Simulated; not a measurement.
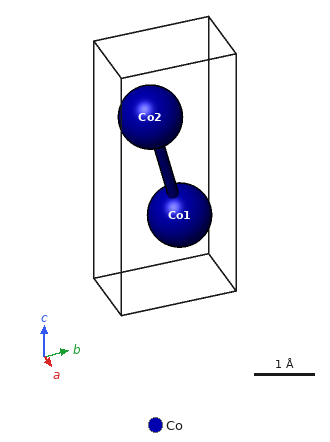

*The input geometry (ball-and-stick view of the cell of the calculation, seen slightly off an axis; atoms are numbered from 1 in the order of the input). An atom can appear more than once, as a periodic image.*

Near neighbours in the periodic cell (some may lie outside the picture): Co has 12 Co at 2.51 to 2.52 Å.

Run report: Co, single-point calculation

Co (P6₃/mmc, 2 atoms in the cell), computed with DFT PBE+D3(BJ), scalar-relativistic, plane waves, PAW, spin-polarised.

The structure derives from an entry of the Crystallography Open Database. Figures and captions count atoms from 1; the log counts them from 0 in places.

Input
```yaml
crystal:
  lattice:
    - [2.5190008694, 0.0, 0.0]
    - [-1.2595004347, 2.1815187451, 0.0]
    - [0.0, 0.0, 4.091]
  atoms:
    - { symbol: Co, position: [0.3333333333, 0.6666666667, 0.25], spin: 3.0 }
    - { symbol: Co, position: [0.6666666667, 0.3333333333, 0.75], spin: 3.0 }
basis:
  ecutwfc: 420
kpoints:
  mp_grid: { grid: [12, 12, 4] }
hamiltonian:
  xc: pbe
  dispersion: d3bj
scf:
  occupations: { method: gaussian, width: 0.1 }
  lower_state_search: "off"
output:
  forces: true
  stress: true
  eigenvalues: true
  populations: true
magnetization:
  spin_polarized: true
```

Launched with:
```bash
dft run input.yaml --threads 4 --pin off --max-ram 10240MiB --backend cpu --events-out ev --progress --plain --runs-dir out
```

Output
```
Engine: dft, x86_64-unknown-linux-gnu
Pseudopotentials: kind: paw
Pseudopotential: Co, paw, valence charge 17, recommended cutoff 420 eV (normal), Co.paw
Functional definition: PBE
  parameter kappa = 0.804
  parameter beta = 0.06672455060314922
  exchange = pbe_x(kappa = kappa, mu = beta*pi^2/3)
  correlation = pbe_c(beta = beta)
Crystal: 2 atoms, lattice volume = 22.481 Å³
Basis set: ecut = 420 eV, 451 PW (Γ), exchange–correlation on 36×36×60 points (8 copies of the dense FFT grid, shifted against one another)
Bands: 24, of which v1, the nominal top of the filled ones, is band 17 counted from 1 (16 counted from 0)
Symmetry: 24 space group operations
Space group: P63/mmc (ITA 194), of the structure as read, at distance tolerance 2.8e-5 Å
Magnetic group: BNS 194.263 (UNI 1493), of the structure as read, at distance tolerance 2.8e-5 Å
k-points: 57 of 576
Non-local potential: Co, projectors of the file, l = 0: 3, l = 1: 2, l = 2: 3, l = 3: 1
PAW form: soft (Blöchl's): semilocal exchange-correlation on the pseudo side does not see the compensation charge
PAW one-centre angular grid: Co, 590 points (default); XC on 64 Gauss nodes
Initial density: superposition of atomic densities (chi_scale 0.1, normalization cell)
Starting moments: Σ|m| = 6 μB on 2 of 2 sites
Initial wavefunctions: pseudopotential atomic-orbital guess
Functional: x = pbe(κ = 0.804, μ = 0.2195149727645171), c = pbe(β = 0.06672455060314922)
iter 1 solved again at ethr=9.64e-4 eV; its pass at ethr=3.10e-3 eV (dr2=3.28e-1 eV) is discarded
SCF iter   1: F=—  HF=-10252.614556 eV  |F-HF|=—  |Δ(HF+E_count)|=         —  Δρ=1.24e-1 (↑1.24e-1 ↓7.99e-2)  dr2=3.27e-1  dr2_m=2.10e0  M=3.811 μB ∫|m|=4.028 μB  β_m=0.30  ethr=9.64e-4  ⟨swp⟩=1.0  Hψ=13704  notcnv=0
Mixer restart at iter 1: flushing history
preconditioner: auto → none  [metal: Δε(μ)=0.012 eV  Ē_g=10.748 eV  σ=0.100 eV  W_gap=0.07  n_scr=8 (ndim 8)  ℏωp=33.2 eV  f_vac=0.000  D(μ)=2.23/eV (n_scr^D=34)  sad-step TF]
spin-set hold released at iteration 1 (the charge has settled, or the pull on large starting moments outlasts its swing): the magnetisation degrees of freedom join the quasi-Newton model from the next iteration; the mixer history was flushed
SCF iter   2: F=—  HF=-10252.795216 eV  |F-HF|=—  |Δ(HF+E_count)|=   1.81e-1  Δρ=8.84e-2 (↑8.84e-2 ↓7.73e-2)  dr2=3.09e-2  dr2_m=1.41e0  M=3.587 μB ∫|m|=3.884 μB  β_m=0.64  ethr=9.63e-4  ⟨swp⟩=2.0  Hψ=3493  notcnv=0
SCF iter   3: F=—  HF=-10253.758566 eV  |F-HF|=—  |Δ(HF+E_count)|=   9.63e-1  Δρ=7.81e-2 (↑7.72e-2 ↓7.81e-2)  dr2=2.95e0  dr2_m=2.10e-3  M=3.371 μB ∫|m|=3.735 μB  β_m=0.65  ethr=9.09e-5  ⟨swp⟩=3.3  Hψ=7351  notcnv=0  defer=44
SCF iter   4: F=—  HF=-10253.077419 eV  |F-HF|=—  |Δ(HF+E_count)|=   6.81e-1  Δρ=1.86e-2 (↑1.86e-2 ↓1.04e-2)  dr2=8.34e-3  dr2_m=4.13e-2  M=3.281 μB ∫|m|=3.651 μB  β_m=0.71  ethr=9.09e-5  ⟨swp⟩=3.2  Hψ=7011  notcnv=0  defer=211
SCF iter   5: F=—  HF=-10253.092528 eV  |F-HF|=—  |Δ(HF+E_count)|=   1.51e-2  Δρ=4.50e-3 (↑4.50e-3 ↓1.87e-3)  dr2=4.15e-3  dr2_m=5.19e-4  M=3.378 μB ∫|m|=3.717 μB  β_m=0.86  ethr=2.45e-5  ⟨swp⟩=1.4  Hψ=3158  notcnv=0  defer=193
SCF iter   6: F=—  HF=-10253.092713 eV  |F-HF|=—  |Δ(HF+E_count)|=   1.86e-4  Δρ=2.21e-3 (↑5.68e-4 ↓2.21e-3)  dr2=5.83e-4  dr2_m=2.95e-4  M=3.391 μB ∫|m|=3.727 μB  β_m=0.92  ethr=1.22e-5  ⟨swp⟩=1.8  Hψ=4092  notcnv=0  defer=193
SCF iter   7: F=—  HF=-10253.092663 eV  |F-HF|=—  |Δ(HF+E_count)|=   5.07e-5  Δρ=2.00e-4 (↑7.11e-5 ↓2.00e-4)  dr2=3.90e-6  dr2_m=1.07e-6  M=3.387 μB ∫|m|=3.723 μB  β_m=0.80  ethr=1.71e-6  ⟨swp⟩=2.1  Hψ=3542  notcnv=0  defer=193
SCF iter   8: F=—  HF=-10253.092653 eV  |F-HF|=—  |Δ(HF+E_count)|=   9.83e-6  Δρ=1.57e-5 (↑1.57e-5 ↓9.60e-6)  dr2=2.07e-8  dr2_m=1.63e-8  M=3.387 μB ∫|m|=3.723 μB  β_m=0.84  ethr=2.94e-10  ⟨swp⟩=7.0  Hψ=13029  notcnv=0
SCF iter   9: F=-10253.092653 eV  HF=-10253.092653 eV  |F-HF|=7.69e-10  |Δ(HF+E_count)|=   1.45e-8  Δρ=8.73e-6 (↑4.43e-6 ↓8.73e-6)  dr2=3.28e-9  dr2_m=8.70e-9  M=3.387 μB ∫|m|=3.723 μB  ethr=6.08e-11  ⟨swp⟩=1.4  Hψ=7813  notcnv=0
SCF 1 converged in 9 iterations: F = -10253.092653 eV  dr2 = 3.28e-9
  greatest PAW one-centre occupation: 1.001 electrons in one spin orbital (limit 2), on the Co atom at site 1 (counted from 0), in its partial waves of l = 1
```

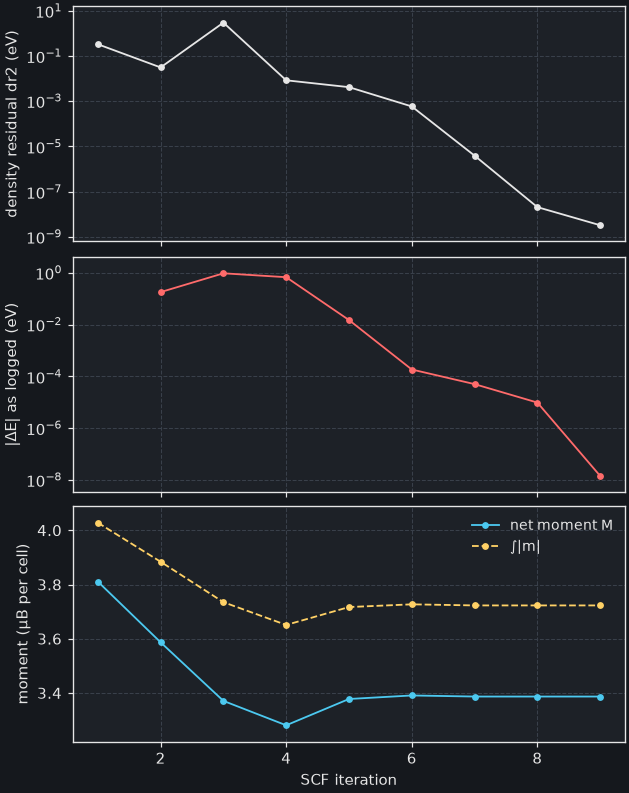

*Convergence of the self-consistent field: density residual dr2, size of the energy change and magnetic moment against the SCF iteration.*

The residual comes down, with one marked jump up, by a factor of about 100, at step 3. The net moment goes from 3.8 to 3.4 μB per cell.

```
SCF converged after 9 iterations
Magnetization: 3.3869 μB (18.6935 up, 15.3065 down)
Absolute magnetization: 3.7244 μB (∫|ρ↑−ρ↓|, with the PAW one-centre terms)
Spin contamination: 0.0620 ħ² per cell (⟨S²⟩ above its minimum at these occupations)
Per-site moments (μB) at R_I (Å): [(1.7708016439500176, 1.0353003893232795), (1.7708016439500174, 1.0353003893232795)]
Free energy (F): -10253.092653 eV
Harris-Foulkes:  -10253.092653 eV  (|F-HF|=7.69e-10)
Internal energy: -10253.082721 eV  (E = F + TS)
E sigma→0 (E₀):  -10253.087687 eV
Entropy (-TS):   -0.009932 eV (-4.966 meV/atom)
Fermi energy:    17.880677 eV
--- Per-component energies (eV) ---
  E_band       = -513.293642
  E_kinetic    = 904.962622
  E_local      = -5764.831676  (includes V_loc(G=0)·N_el)
  E_nonlocal   = 908.369846
  E_hartree    = 2411.969802
  E_xc         = -317.244896
  E_vxc        = -409.325727  (∫ρ·V_xc dr)
  E_paw        = -3030.045528  (= ΣΔE_a)
  E_vpaw       = -976.402891  (= ΣTr[D̂ρ^β])
  E_aug_tail   = 0.000170  (compensation charges beyond the density's cutoff)
  E_ewald      = -5365.459098
  E_disp       = -0.803963  (pairwise vdW)
  E_smearing   = -0.009932  (= −TS)
  E_closure    = -0.000000  (closes the sum)
  Σ components = -10253.092653   (vs F -10253.092653, Δ=0.00e0)
--- Forces (eV/Å), atoms counted from 1 ---
  atom   1  Co    -0.00000000     0.00000000     0.00000000
  atom   2  Co     0.00000000    -0.00000000     0.00000000
  max |Σ_I F_I| component: 2.31e-18 eV/Å
--- Stress (GPa, compression-positive) ---
      -11.490670      -0.000000       0.000000
        0.000000     -11.490670       0.000000
        0.000000       0.000000     -12.472377
  P = ⅓ Tr σ = -11.8179 GPa (-118.179 kbar)
--- Band table (eV; the first three rows and the last of 114) ---
  k-point 0 ↑: bands = ["-78.1870", "-78.1390", "-41.5677", "-41.3139", "-41.3139", "-41.2812", "-41.2725", "-41.2725", "9.0918", "12.8599", "15.2770", "15.3228", "15.3228", "15.6144", "15.6144", "15.9535", "15.9535", "16.9896", "16.9896", "17.7071", "23.8175", "39.4444", "41.5350", "41.5350"]
  k-point 1 ↑: bands = ["-78.1799", "-78.1460", "-41.5262", "-41.3236", "-41.3079", "-41.3079", "-41.2785", "-41.2785", "9.6928", "12.6379", "15.1400", "15.2275", "15.2275", "15.4749", "15.4749", "16.0095", "16.2494", "16.2494", "16.9425", "16.9425", "26.8150", "38.1947", "39.7069", "41.4059"]
  k-point 2 ↑: bands = ["-78.1631", "-78.1631", "-41.4255", "-41.4255", "-41.2932", "-41.2932", "-41.2932", "-41.2932", "11.2766", "11.2766", "14.9928", "14.9928", "15.2607", "15.2607", "15.2607", "15.2607", "16.6932", "16.6932", "16.6932", "16.6932", "32.2759", "32.2759", "40.1227", "40.1227"]
  k-point 56 ↓: bands = ["-75.9682", "-75.9682", "-39.4051", "-39.4051", "-39.3397", "-39.3397", "-39.2171", "-39.2171", "15.4531", "15.4531", "15.5216", "15.5216", "16.2537", "16.2537", "17.7901", "17.7901", "19.0044", "19.0044", "24.0218", "24.0218", "25.6769", "25.6769", "27.7006", "27.7006"]
--- Löwdin populations: 2 sites ---
  site symbol       q [e]    m [muB]
     0     Co     16.7766     1.7627
     1     Co     16.7766     1.7627
  spilling = 0.013144 (of n_electrons = 34.000000)
```

File populations.tsv
```
# site	symbol	l	j	q_up	q_dn
# orbitals = lowdin
# n_electrons = 34.000000
# spilling = 0.013144
0	Co	0_3S	-	0.994181	0.994475
0	Co	0_4S	-	0.469217	0.500352
0	Co	1_3P	-	2.998929	2.998816
0	Co	2_3D	-	4.807281	3.013300
1	Co	0_3S	-	0.994181	0.994475
1	Co	0_4S	-	0.469217	0.500352
1	Co	1_3P	-	2.998929	2.998816
1	Co	2_3D	-	4.807281	3.013300
```

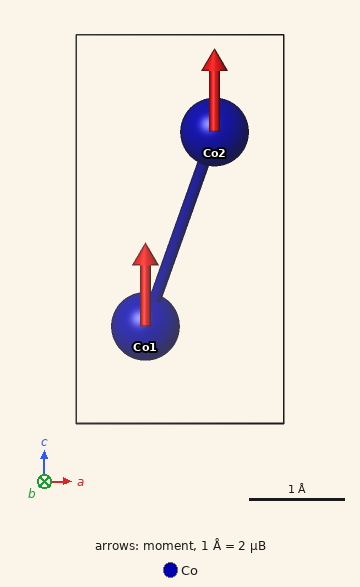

*Magnetic moments of the sites as red arrows (ball-and-stick view of the cell of the calculation, along the b axis; atoms are numbered from 1 in the order of the input); small moments hardly show. The run is collinear, so the axis drawn is arbitrary.*

Site moments: Co1, Co2 (1.77 μB). They are counted near the atoms and needn't add up to the moment of the cell.

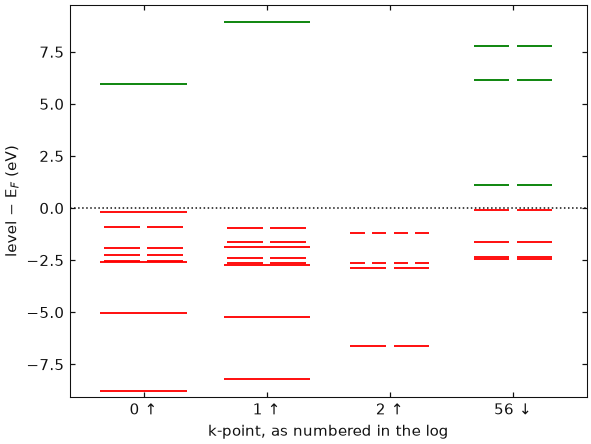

*Kohn–Sham levels near the Fermi level (dotted) at the few k-points that the log prints; levels within 0.02 eV of each other stand side by side.*

The system is metallic on the full mesh.

Summary

| quantity | value |
| --- | --- |
| outcome | converged |
| space group (tolerance 0.01 Å) | P6₃/mmc (194) |
| electrons treated | 34 |
| free energy | −10253.0927 eV |
| Fermi energy | 17.881 eV |
| gap on the k-point mesh | none (metallic) |
| net moment of the cell | 3.39 μB |
| integrated absolute moment | 3.72 μB |
| pressure | −11.82 GPa |
| largest force (length of the vector) | under 0.001 eV/Å |
| hardware | 4 threads of Intel Xeon (Sapphire Rapids), 32 GiB of memory available, shared host |
| wall time | 1.1 s (CPU time 3.5 s) |
| peak memory | 0.38 GiB |

The cell is under a tension of 11.8 GPa at this level, so it is not at its equilibrium volume.
